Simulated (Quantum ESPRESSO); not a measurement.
# Electron bands of Mg₂Ge

Mg₂Ge in the cubic space group Fm3̄m, with a = 6.378 Å. These bands were taken from a PBE calculation by Quantum ESPRESSO (a plane-wave cutoff of 1034 eV). Dots are the computed points. Zero is the top of the valence band.

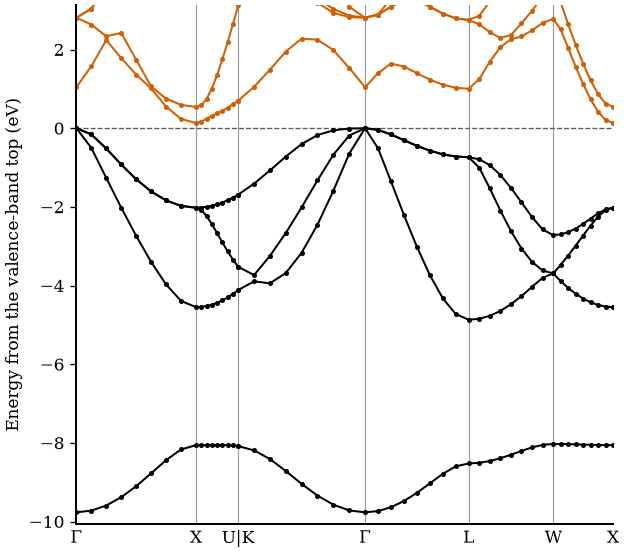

**Where on the path does the valence band peak?** At Γ.

**Where does the lowest empty state lie?** At X.

**Is the gap on this path direct, and how large is it?** Indirect, 0.13 eV; the smallest vertical gap is 1.04 eV.

Gaps from PBE tend to fall short of measured ones, often by a third or more. The run leaves out spin–orbit coupling, which splits some of these bands by up to a few tenths of an eV.

Measured cost of this study's runs, whether or not they are used above (Quantum ESPRESSO's pw.x, PBE, Mg2Ge, 3 atoms, cutoff 76 Ry), all on 4 MPI ranks of Arm Neoverse V1, shared host:

| run | k-mesh | wall time |
| --- | --- | --- |
| SCF | 6×6×6 | 8.4 s |
| bands at fixed density | – | 6.3 s |

Each time is that of one step. Some steps read the files of earlier runs, which need not all be listed here.

[This study's Quantum ESPRESSO runs used version 7.5.]
